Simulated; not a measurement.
# Density of states and valence spectrum of SnS

SnS in the orthorhombic space group Pnma, with a = 11.200 Å, b = 3.987 Å and c = 4.334 Å. Calculated with the PBEsol functional (a plane-wave cutoff of 420 eV and 2 × 6 × 6 k-points); the density of states was taken on 4 × 10 × 10 k-points. Each shell's density of states is weighted with its atomic cross section and its angular factor (unpolarised light, analyser at 45°) and broadened (Gaussian of 0.2 eV, Lorentzian of 0.05 eV growing by 0.08 eV per eV of depth).

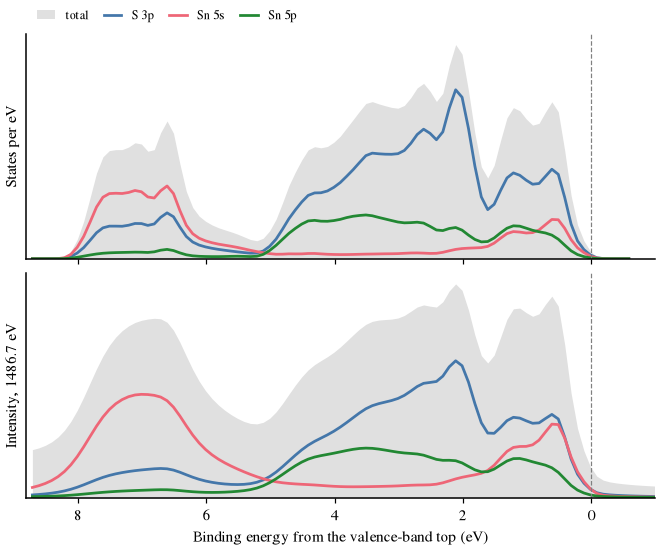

Of the filled states in the plot 57 % are S 3p, but they give 42 % of the intensity that these states yield at 1486.7 eV, since their cross section per electron is small. In the plot the spectrum peaks at 0.6 eV (a mix, S 3p first with 41 %), 1.1 eV (a mix, S 3p first with 42 %), 2.1 eV (S 3p, 63 %) and 6.8 eV (Sn 5s, 57 %). Other strong lines lie outside the plot: S 3s at 12.4 eV and Sn 4d at 21.1 eV. Measured levels of such inner shells lie deeper. Spin–orbit coupling, left out here, splits the Sn 4d line. With the lifetime broadening chosen here, their tails reach into the plot and count in the shares.

The levels are Kohn–Sham ones, so measured peaks can lie elsewhere, and satellites and background are missing. The run has no spin–orbit coupling, which matters for Sn.

Cost of the run (SCF, bands and DOS, PBEsol, SnS, 8 atoms, k-mesh 2×6×6, cutoff 420 eV, dense mesh 4×10×10): 73 s of wall time on 2 threads of Arm Neoverse V1, shared host.
